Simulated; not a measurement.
# AlPd: from the listed structure to its properties, part 3 of 4

This session takes AlPd and sets out to find the equilibrium cell, see whether it has a gap, which orbitals make up the states near it and how charge is shared and compare with the cell as listed.

DFT PBE, scalar-relativistic, plane waves, PAW. The steps go on from the part before.

### Step 6. Bands, states and charges

input.yaml reads:

```yaml
crystal:
  lattice:
    - [4.9052937164, 0.0, 0.0]
    - [0.0, 4.9052937164, 0.0]
    - [0.0, 0.0, 4.9052937164]
  atoms:
    - { symbol: Al, position: [0.8443616767, 0.8443616767, 0.8443616767] }
    - { symbol: Al, position: [0.6556383233, 0.1556383233, 0.3443616767] }
    - { symbol: Al, position: [0.3443616767, 0.6556383233, 0.1556383233] }
    - { symbol: Al, position: [0.1556383233, 0.3443616767, 0.6556383233] }
    - { symbol: Pd, position: [0.147690418, 0.147690418, 0.147690418] }
    - { symbol: Pd, position: [0.352309582, 0.852309582, 0.647690418] }
    - { symbol: Pd, position: [0.647690418, 0.352309582, 0.852309582] }
    - { symbol: Pd, position: [0.852309582, 0.647690418, 0.352309582] }
basis:
  ecutwfc: 420
kpoints:
  mp_grid: { grid: [8, 8, 8] }
  band_path:
    path:
      - [[0.0, 0.0, 0.0], [0.0, 0.5, 0.0], [0.5, 0.5, 0.0], [0.0, 0.0, 0.0], [0.5, 0.5, 0.5], [0.0, 0.5, 0.0]]
      - [[0.5, 0.5, 0.5], [0.5, 0.5, 0.0], [0.5, 0.0, 0.0]]
    npoints: 14
hamiltonian:
  xc: pbe
scf:
  occupations: { method: gaussian, width: 0.1 }
  n_extra_bands: 20
output:
  forces: true
  stress: true
  eigenvalues: true
  populations: true
  dos: { projected: true, de: 0.02, nscf_kmesh: { grid: [12, 12, 12] } }
  bader: true
  write_density: true
  write_potential: true
  elf: true
  volumetric_format: npy
```

Launch:

```bash
> dft run input.yaml --threads 2 --pin off --max-ram 5120MiB --backend cpu --events-out ev --progress --plain --runs-dir out
```

What it wrote:

```text
Warning: RAYON_NUM_THREADS=2 ignored (pool sized by the plan → 2); use --threads N
scf.n_extra_bands = 20 over 42 filled bands (N_el = 84.0): the run solves 62 bands
Engine: dft, aarch64-unknown-linux-gnu
Pseudopotentials: kind: paw
Pseudopotential: Al, paw, valence charge 3, recommended cutoff 420 eV (normal), Al.paw
Pseudopotential: Pd, paw, valence charge 18, recommended cutoff 420 eV (normal), Pd.paw
Functional definition: PBE
  parameter kappa = 0.804
  parameter beta = 0.06672455060314922
  exchange = pbe_x(kappa = kappa, mu = beta*pi^2/3)
  correlation = pbe_c(beta = beta)
Crystal: 8 atoms, lattice volume = 118.031 Å³
Basis set: ecut = 420 eV, 2325 PW (Γ), exchange–correlation on 72×72×72 points (8 copies of the dense FFT grid, shifted against one another)
Bands: 62, of which v1, the nominal top of the filled ones, is band 42 counted from 1 (41 counted from 0)
Symmetry: 12 space group operations
Space group: P213 (ITA 198), of the structure as read, at distance tolerance 4.9e-5 Å
k-points: 45 of 512 (time reversal used)
Non-local potential: Al, projectors of the file, l = 0: 2, l = 1: 2, l = 2: 1
Non-local potential: Pd, projectors of the file, l = 0: 2, l = 1: 2, l = 2: 2, l = 3: 1
PAW form: soft (Blöchl's): semilocal exchange-correlation on the pseudo side does not see the compensation charge
PAW one-centre angular grid: Al, 110 points (default); XC on 64 Gauss nodes
PAW one-centre angular grid: Pd, 590 points (default); XC on 64 Gauss nodes
Initial density: superposition of atomic densities (neutral atoms: chi_scale 0, normalization atom), corrected by the library's trained network
Initial wavefunctions: pseudopotential atomic-orbital guess
Functional: x = pbe(κ = 0.804, μ = 0.2195149727645171), c = pbe(β = 0.06672455060314922)
SCF iter   1: F=—  HF=-30048.636154 eV  |F-HF|=—  |Δ(HF+E_count)|=         —  Δρ=3.10e-3  dr2=6.41e-3  ethr=1.77e-3  ⟨swp⟩=5.4  Hψ=11252  notcnv=0  defer=341
preconditioner: auto → Kerker (q_TF=auto, 2.578 Å⁻¹)  [metal: Δε(μ)=0.024 eV  Ē_g=10.587 eV  σ=0.100 eV  W_gap=0.13  n_scr=32 (ndim 8)  ℏωp=24.6 eV  f_vac=0.000  D(μ)=2.55/eV (n_scr^D=18)]
SCF iter   2: F=—  HF=-30048.637019 eV  |F-HF|=—  |Δ(HF+E_count)|=   8.66e-4  Δρ=1.66e-3  dr2=1.35e-3  ethr=7.64e-6  ⟨swp⟩=1.3  Hψ=3314  notcnv=0  defer=366
SCF iter   3: F=—  HF=-30048.637455 eV  |F-HF|=—  |Δ(HF+E_count)|=   4.36e-4  Δρ=4.43e-4  dr2=2.02e-4  ethr=1.61e-6  ⟨swp⟩=1.0  Hψ=2198  notcnv=0  defer=366
SCF iter   4: F=—  HF=-30048.637437 eV  |F-HF|=—  |Δ(HF+E_count)|=   1.79e-5  Δρ=1.02e-4  dr2=1.01e-5  ethr=2.40e-7  ⟨swp⟩=2.3  Hψ=3351  notcnv=0  defer=366
SCF iter   5: F=—  HF=-30048.637287 eV  |F-HF|=—  |Δ(HF+E_count)|=   1.50e-4  Δρ=1.78e-5  dr2=2.20e-7  ethr=1.21e-8  ⟨swp⟩=2.3  Hψ=3372  notcnv=0  defer=366
SCF iter   6: F=-30048.637287 eV  HF=-30048.637287 eV  |F-HF|=4.33e-9  |Δ(HF+E_count)|=   3.62e-8  Δρ=3.70e-6  dr2=1.55e-8  ethr=1.19e-10  ⟨swp⟩=14.4  Hψ=18617  notcnv=0
SCF 1 converged in 6 iterations: F = -30048.637287 eV  dr2 = 1.55e-8
NSCF: frozen V_eff on 100 k-points
NSCF: frozen V_eff on 119 k-points
SCF converged after 6 iterations
Free energy (F): -30048.637287 eV
Harris-Foulkes:  -30048.637287 eV  (|F-HF|=4.33e-9)
Internal energy: -30048.624572 eV  (E = F + TS)
E sigma→0 (E₀):  -30048.630929 eV
Entropy (-TS):   -0.012715 eV (-1.589 meV/atom)
Fermi energy:    14.653069 eV
--- Per-component energies (eV) ---
  E_band       = -864.478490
  E_kinetic    = 2153.473585
  E_local      = -10148.401522  (includes V_loc(G=0)·N_el)
  E_nonlocal   = 902.399988
  E_hartree    = 4264.941034
  E_xc         = -839.897184
  E_vxc        = -970.873359  (∫ρ·V_xc dr)
  E_paw        = -16868.945038  (= ΣΔE_a)
  E_vpaw       = -1330.961018  (= ΣTr[D̂ρ^β])
  E_aug_tail   = 0.000896  (compensation charges beyond the density's cutoff)
  E_ewald      = -9512.196332
  E_smearing   = -0.012715  (= −TS)
  E_closure    = -0.000000  (closes the sum)
  Σ components = -30048.637287   (vs F -30048.637287, Δ=0.00e0)
--- Forces (eV/Å), atoms counted from 1 ---
  atom   1  Al     0.00063223     0.00063223     0.00063223
  atom   2  Al    -0.00063223    -0.00063223     0.00063223
  atom   3  Al     0.00063223    -0.00063223    -0.00063223
  atom   4  Al    -0.00063223     0.00063223    -0.00063223
  atom   5  Pd    -0.00488587    -0.00488587    -0.00488587
  atom   6  Pd     0.00488587     0.00488587    -0.00488587
  atom   7  Pd    -0.00488587     0.00488587     0.00488587
  atom   8  Pd     0.00488587    -0.00488587     0.00488587
  max |Σ_I F_I| component: 5.90e-17 eV/Å
--- Stress (GPa, compression-positive) ---
       -0.043428      -0.000000       0.000000
       -0.000000      -0.043428      -0.000000
        0.000000       0.000000      -0.043428
  P = ⅓ Tr σ = -0.0434 GPa (-0.434 kbar)
--- Band table (eV; the first three rows and the last of 45) ---
  k-point 0: bands = ["-70.3037", "-70.2938", "-70.2938", "-70.2938", "-36.0961", "-36.0961", "-36.0961", "-36.0503", "-36.0332", "-36.0332", "-36.0332", "-35.9924", "-35.9924", "-35.9742", "-35.9742", "-35.9742", "4.7092", "8.5045", "8.5045", "8.5045", "9.9346", "9.9346", "9.9346", "10.2601", "10.2601", "10.2601", "10.4419", "10.8834", "10.8834", "11.0349", "11.0349", "11.0349", "11.6952", "11.6952", "11.6952", "12.4036", "12.4036", "13.1482", "13.1482", "13.1482", "14.2371", "14.2371", "14.2371", "18.4764", "18.4764", "18.4764", "18.6284", "18.6284", "19.2734", "19.2734", "19.2734", "19.9345", "20.8004", "20.8004", "20.8004", "23.1062", "23.1062", "23.1062", "24.6846", "24.9430", "25.5225", "25.5225"]
  k-point 1: bands = ["-70.3034", "-70.2949", "-70.2937", "-70.2930", "-36.1003", "-36.0968", "-36.0905", "-36.0516", "-36.0399", "-36.0348", "-36.0247", "-35.9919", "-35.9907", "-35.9757", "-35.9754", "-35.9734", "4.8134", "8.1800", "8.5161", "8.7193", "9.7516", "9.9171", "10.0191", "10.1651", "10.2200", "10.5363", "10.5701", "10.6988", "10.7963", "10.8355", "11.0838", "11.2298", "11.6180", "11.7147", "11.8514", "12.3617", "12.3878", "12.6724", "13.1196", "13.3234", "14.1249", "14.2030", "15.0494", "17.7704", "17.8396", "18.0239", "18.2260", "18.9478", "19.3503", "19.4831", "19.7624", "20.2645", "20.6038", "21.3257", "21.8599", "22.7264", "22.7644", "23.0053", "24.2739", "25.2446", "25.9617", "26.0868"]
  k-point 2: bands = ["-70.3026", "-70.2964", "-70.2934", "-70.2926", "-36.1026", "-36.0984", "-36.0836", "-36.0554", "-36.0443", "-36.0385", "-36.0151", "-35.9908", "-35.9867", "-35.9789", "-35.9779", "-35.9738", "5.1211", "7.6724", "8.5492", "8.8378", "9.5136", "9.8836", "10.1681", "10.1717", "10.2427", "10.5239", "10.5412", "10.6445", "10.7448", "10.8945", "11.0767", "11.4473", "11.5531", "11.7618", "12.0468", "12.2175", "12.2746", "12.5159", "13.1416", "13.1668", "14.1094", "14.1790", "16.0222", "17.0169", "17.1811", "17.2981", "17.8039", "19.2242", "19.5029", "19.7569", "19.8623", "21.1235", "21.4275", "21.7434", "21.8719", "22.2242", "22.6800", "23.9047", "24.0636", "25.1568", "26.1660", "26.8547"]
  k-point 44: bands = ["-70.2962", "-70.2962", "-70.2962", "-70.2962", "-36.0897", "-36.0897", "-36.0897", "-36.0897", "-36.0229", "-36.0229", "-36.0229", "-36.0229", "-35.9742", "-35.9742", "-35.9742", "-35.9742", "8.1046", "8.1046", "8.1046", "8.1046", "9.5981", "9.5981", "9.5981", "9.5981", "10.3309", "10.3309", "10.3309", "10.3309", "10.7546", "10.7546", "10.7546", "10.7546", "11.9392", "11.9392", "11.9392", "11.9392", "12.1668", "12.1668", "12.1668", "12.1668", "13.6368", "13.6368", "13.6368", "13.6368", "21.2369", "21.2369", "21.2369", "21.2369", "21.5513", "21.5513", "21.5513", "21.5513", "22.8510", "22.8510", "22.8510", "22.8510", "24.6094", "24.6094", "24.6094", "24.6094", "24.6811", "24.6811"]
--- Löwdin populations: 8 sites ---
  site symbol       q [e]
     0     Al      3.5117
     1     Al      3.5117
     2     Al      3.5117
     3     Al      3.5117
     4     Pd     17.3362
     5     Pd     17.3362
     6     Pd     17.3362
     7     Pd     17.3362
  spilling = 0.007244 (of n_electrons = 84.000000)
--- Bader charges: 8 sites ---
  site symbol  charge [e]  shift [e]
     0     Al      1.6812     0.0002
     1     Al      1.6812     0.0002
     2     Al      1.6812     0.0002
     3     Al      1.6812     0.0002
     4     Pd     -1.6812     0.0002
     5     Pd     -1.6812     0.0002
     6     Pd     -1.6812     0.0002
     7     Pd     -1.6812     0.0002
  estimated error of the sums over rays = 6.1e-4 e
```

It took 97 s on 2 threads of Arm Neoverse V2, shared host; peak memory 0.74 GiB.

Per atom:

```tsv
atom	Löwdin electrons	Bader charge (e)	Bader volume (Å³)
Al1	3.51	+1.68	7.4
Al2	3.51	+1.68	7.4
Al3	3.51	+1.68	7.4
Al4	3.51	+1.68	7.4
Pd5	17.34	-1.68	22.1
Pd6	17.34	-1.68	22.1
Pd7	17.34	-1.68	22.1
Pd8	17.34	-1.68	22.1
```

The Löwdin counts miss 0.61 of the 84 electrons, which the atomic orbitals do not span, so they are no charges.

bands.tsv at the labelled points (eV, zero at the Fermi level; the bands nearest the Fermi level):

| point | band 39 | band 40 | band 41 | band 42 | band 43 | band 44 | band 45 | band 46 |
| --- | --- | --- | --- | --- | --- | --- | --- | --- |
| Γ | -1.50 | -1.50 | -0.42 | -0.42 | -0.42 | 3.82 | 3.82 | 3.82 |
| X | -1.50 | -1.50 | -0.54 | -0.54 | 1.24 | 1.24 | 2.02 | 2.02 |
| M | -2.28 | -2.28 | 0.41 | 0.41 | 0.90 | 0.90 | 2.82 | 2.82 |
| Γ | -1.50 | -1.50 | -0.42 | -0.42 | -0.42 | 3.82 | 3.82 | 3.82 |
| R | -2.49 | -2.49 | -1.02 | -1.02 | -1.02 | -1.02 | 6.58 | 6.58 |
| X | -1.50 | -1.50 | -0.54 | -0.54 | 1.24 | 1.24 | 2.02 | 2.02 |
| R | -2.49 | -2.49 | -1.02 | -1.02 | -1.02 | -1.02 | 6.58 | 6.58 |
| M | -2.28 | -2.28 | 0.41 | 0.41 | 0.90 | 0.90 | 2.82 | 2.82 |
| X1 | -1.50 | -1.50 | -0.54 | -0.54 | 1.24 | 1.24 | 2.02 | 2.02 |

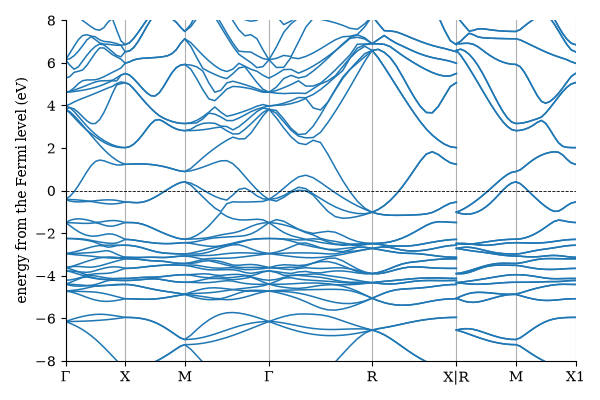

Bands along the path. Deeper bands lie below the window drawn.

States per cell in windows of 1 eV, from dos.tsv and pdos.tsv (zero at the Fermi level):

| from | to | total | Al 3s | Al 3p | Pd 4d |
| --- | --- | --- | --- | --- | --- |
| -8 | -7 | 1.93 | 0.81 | 0.75 | 0.29 |
| -7 | -6 | 3.37 | 0.90 | 0.95 | 1.45 |
| -6 | -5 | 4.30 | 0.39 | 1.08 | 2.74 |
| -5 | -4 | 11.85 | 0.17 | 1.43 | 10.11 |
| -4 | -3 | 11.12 | 0.13 | 1.05 | 9.82 |
| -3 | -2 | 11.39 | 0.24 | 1.05 | 9.96 |
| -2 | -1 | 3.22 | 0.19 | 1.07 | 1.84 |
| -1 | 0 | 3.42 | 0.35 | 1.70 | 1.15 |
| 0 | 1 | 1.25 | 0.15 | 0.64 | 0.39 |
| 1 | 2 | 1.98 | 0.23 | 1.13 | 0.46 |
| 2 | 3 | 2.34 | 0.64 | 1.00 | 0.42 |
| 3 | 4 | 3.71 | 0.89 | 1.56 | 0.41 |
| 4 | 5 | 3.65 | 0.64 | 1.46 | 0.24 |
| 5 | 6 | 4.04 | 0.55 | 1.64 | 0.18 |

A further 33 or so states lie below the table's range.

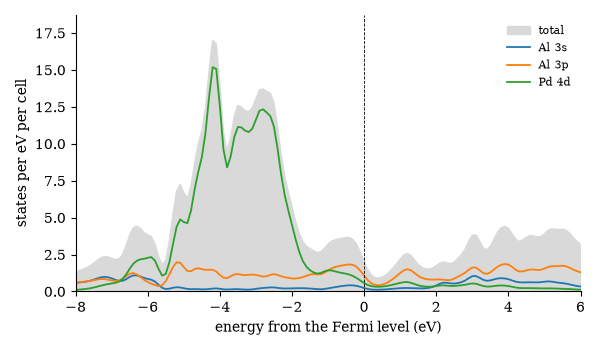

Total and projected density of states, smoothed over about 0.40 eV.

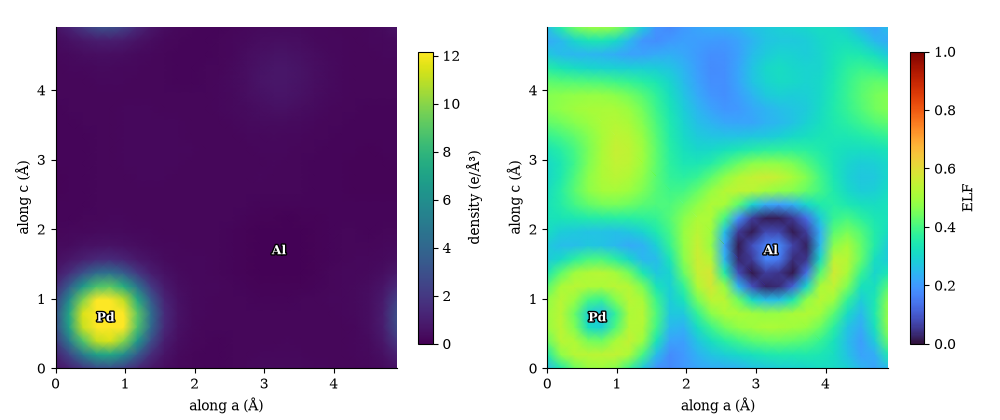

Density (left) and ELF (right) in a lattice plane of the grid's cell (edges 4.91 and 4.91 Å, at 0.148 of the third edge), which holds Al and Pd. Only atoms in the plane are labelled; the density scale stops at 12.17 e/Å³. Both are smooth fields of the valence electrons: close to the nuclei they are not physical.

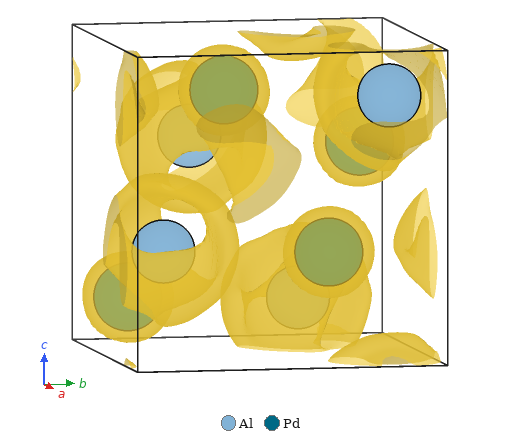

Surface of ELF = 0.50, drawn in one cell.

Maxima of ELF outside the ion cores: 0.59 on the Al–Pd line, 1.0 Å from Al; 0.56 beside Al, off the lines to its neighbours, 1.0 Å from Al.

### Step 7. Back to the database's cell

input.yaml reads:

```yaml
crystal:
  lattice:
    - [4.8657922, 0.0, 0.0]
    - [0.0, 4.8657922, 0.0]
    - [0.0, 0.0, 4.8657922]
  atoms:
    - { symbol: Al, position: [0.84445308, 0.84445308, 0.84445308] }
    - { symbol: Al, position: [0.65554692, 0.15554692, 0.34445308] }
    - { symbol: Al, position: [0.34445308, 0.65554692, 0.15554692] }
    - { symbol: Al, position: [0.15554692, 0.34445308, 0.65554692] }
    - { symbol: Pd, position: [0.14822952, 0.14822952, 0.14822952] }
    - { symbol: Pd, position: [0.35177048, 0.85177048, 0.64822952] }
    - { symbol: Pd, position: [0.64822952, 0.35177048, 0.85177048] }
    - { symbol: Pd, position: [0.85177048, 0.64822952, 0.35177048] }
basis:
  ecutwfc: 420
kpoints:
  mp_grid: { grid: [8, 8, 8] }
hamiltonian:
  xc: pbe
scf:
  occupations: { method: gaussian, width: 0.1 }
output:
  forces: true
  stress: true
  eigenvalues: true
  populations: true
```

Launch:

```bash
> dft run input.yaml --threads 2 --pin off --max-ram 5120MiB --backend cpu --events-out ev --progress --plain --runs-dir out
```

What it wrote, cut to the lines that bear on the results:

```text
Warning: RAYON_NUM_THREADS=2 ignored (pool sized by the plan → 2); use --threads N
[...]
Pseudopotentials: kind: paw
Pseudopotential: Al, paw, valence charge 3, recommended cutoff 420 eV (normal), Al.paw
Pseudopotential: Pd, paw, valence charge 18, recommended cutoff 420 eV (normal), Pd.paw
Functional definition: PBE
[...]
Crystal: 8 atoms, lattice volume = 115.202 Å³
[...]
        3.798912      -0.000000       0.000000
       -0.000000       3.798912       0.000000
        0.000000       0.000000       3.798912
  P = ⅓ Tr σ = 3.7989 GPa (37.989 kbar)
--- Band table (eV; the first three rows and the last of 45) ---
[...]
--- Löwdin populations: 8 sites ---
  site symbol       q [e]
     0     Al      3.5113
     1     Al      3.5113
     2     Al      3.5113
     3     Al      3.5113
     4     Pd     17.3358
     5     Pd     17.3358
     6     Pd     17.3358
     7     Pd     17.3358
  spilling = 0.007280 (of n_electrons = 84.000000)
```

Run time: 11 s. Hardware: 2 threads of Arm Neoverse V2, shared host; peak memory 0.45 GiB.

Site by site:

```tsv
atom	Löwdin electrons
Al1	3.51
Al2	3.51
Al3	3.51
Al4	3.51
Pd5	17.34
Pd6	17.34
Pd7	17.34
Pd8	17.34
```

The Löwdin counts miss 0.61 of the 84 electrons, which the atomic orbitals do not span, so they are no charges.

### Step 8. The listed cell with its atoms relaxed

input.yaml, as its differences from that of step 7:

```diff
@@ -26,2 +26,5 @@
   eigenvalues: true
-  populations: true
+relax:
+  adjacent_minimum: "off"
+  f_tol: 0.01
+  max_steps: 40
```

Launch:

```bash
> dft run input.yaml --threads 2 --pin off --max-ram 5120MiB --backend cpu --events-out ev --progress --plain --runs-dir out
```

What it wrote, cut to the lines that bear on the results:

```text
[...]
relax step   2: F+E_penalty+E_count = -30048.60478494 eV  Δ(F+E_penalty+E_count) = -3.125e-9 eV  max|allowed force component| = 6.966e-3 eV/Å  Δτ_max = 0.0000 Å  (6 SCF iters, accepted)
SCF converged after 6 iterations
Free energy (F): -30048.604785 eV
[...]
E sigma→0 (E₀):  -30048.598632 eV
Entropy (-TS):   -0.012306 eV (-1.538 meV/atom)
Fermi energy:    15.117792 eV
[...]
    - { symbol: Al, position: [0.65554692, 0.15554692, 0.34445308] }
    - { symbol: Al, position: [0.34445308, 0.65554692, 0.15554692] }
    - { symbol: Al, position: [0.15554692, 0.34445308, 0.65554692] }
    - { symbol: Pd, position: [0.14822952, 0.14822952, 0.14822952] }
    - { symbol: Pd, position: [0.35177048, 0.85177048, 0.64822952] }
    - { symbol: Pd, position: [0.64822952, 0.35177048, 0.85177048] }
    - { symbol: Pd, position: [0.85177048, 0.64822952, 0.35177048] }
```

Wall time 20 s (2 threads of Arm Neoverse V2, shared host); peak memory 0.46 GiB.

### Step 9. Changing settings: mp_grid.grid [6, 6, 6]

input.yaml, as its differences from that of step 8:

```diff
@@ -17,3 +17,3 @@
 kpoints:
-  mp_grid: { grid: [8, 8, 8] }
+  mp_grid: { grid: [6, 6, 6] }
 hamiltonian:
@@ -24,4 +24,4 @@
   forces: true
+  eigenvalues: true
   stress: true
-  eigenvalues: true
 relax:
```

Launch:

```bash
> dft run input.yaml --threads 2 --pin off --max-ram 5120MiB --backend cpu --events-out ev --progress --plain --runs-dir out
```

What it wrote, cut to the lines that bear on the results:

```text
Warning: output.stress: scf.convergence.dr2_threshold = 1e-7 eV (the SCF's general default) is looser than the 8e-10 eV advised for a printed stress (1e-10 eV for each atom of the cell: 8). What an SCF threshold leaves in a stress goes as its square root, and in the free energy as the [...]
Warning: RAYON_NUM_THREADS=2 ignored (pool sized by the plan → 2); use --threads N
[...]
Pseudopotentials: kind: paw
Pseudopotential: Al, paw, valence charge 3, recommended cutoff 420 eV (normal), Al.paw
Pseudopotential: Pd, paw, valence charge 18, recommended cutoff 420 eV (normal), Pd.paw
[...]
  F+E_penalty+E_count = -30048.62293840 eV   max|allowed force component| = 7.519e-3 eV/Å
  atoms:
    - { symbol: Al, position: [0.8444530799999999, 0.8444530799999999, 0.8444530799999999] }
    - { symbol: Al, position: [0.65554692, 0.15554692, 0.34445308] }
    - { symbol: Al, position: [0.34445308, 0.65554692, 0.15554692] }
    - { symbol: Al, position: [0.15554692, 0.34445308, 0.65554692] }
    - { symbol: Pd, position: [0.14822952, 0.14822952, 0.14822952] }
    - { symbol: Pd, position: [0.35177048, 0.85177048, 0.64822952] }
    - { symbol: Pd, position: [0.64822952, 0.35177048, 0.85177048] }
    - { symbol: Pd, position: [0.85177048, 0.64822952, 0.35177048] }
```

Wall time 10 s (2 threads of Arm Neoverse V2, shared host); peak memory 0.38 GiB.

```tsv
run	ending	energy change	pressure (GPa)	gap (eV)	force (eV/Å)	cycles	time
step 8	converged	0	3.8	0.00	0.01	-	20 s
variant	converged	-2.3 meV/atom	3.9	0.00	0.01	-	10 s
```

Changing the k-point mesh moves the energy by -2.3 meV/atom. Sampling errors of the energy have no fixed sign. Cost: 10 s against 20 s.

[end of part 3 of 4]
